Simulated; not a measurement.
# Relaxation around an O vacancy in LiLaO₂

An O vacancy in LiLaO₂, a crystal with space group P2₁/c: neutral, in a supercell of 63 atoms whose total spin moment was set to 2 μB. The atoms were relaxed with PBEsol.

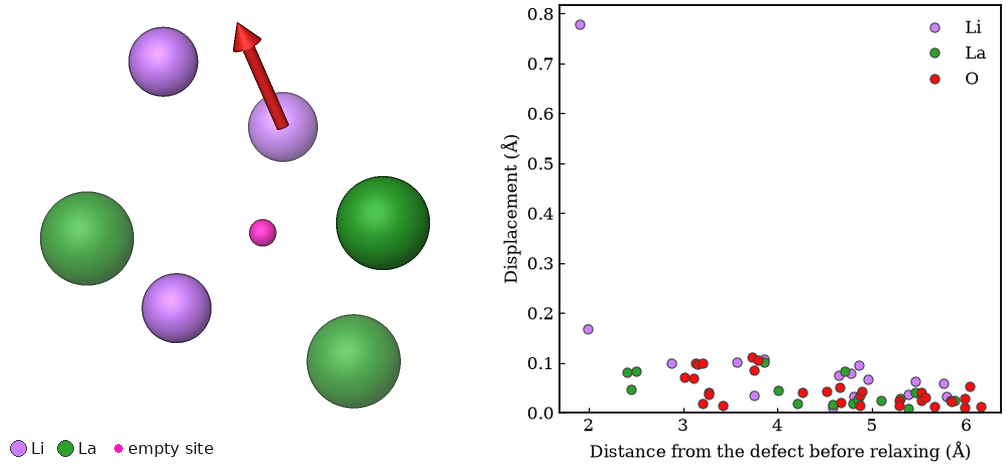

Left: the surroundings of the defect before relaxing, with arrows 2 times as long as the displacements. Right: how far each atom moves.

The nearest neighbours of the empty site are two Li. Their distance from it grows from 1.95 to 2.24 Å on average. Most of their motion is sideways. The largest displacement is 0.78 Å; beyond 4.8 Å, half the shortest distance between a defect and its periodic image, no atom moves by more than 0.10 Å.

Measured cost: 4.4 min on 4 threads of Arm Neoverse V2, shared host (relaxation of atoms, PBEsol, spin-polarised, Li16La16O31, 63 atoms, k-mesh 1×1×1, cutoff 420 eV).
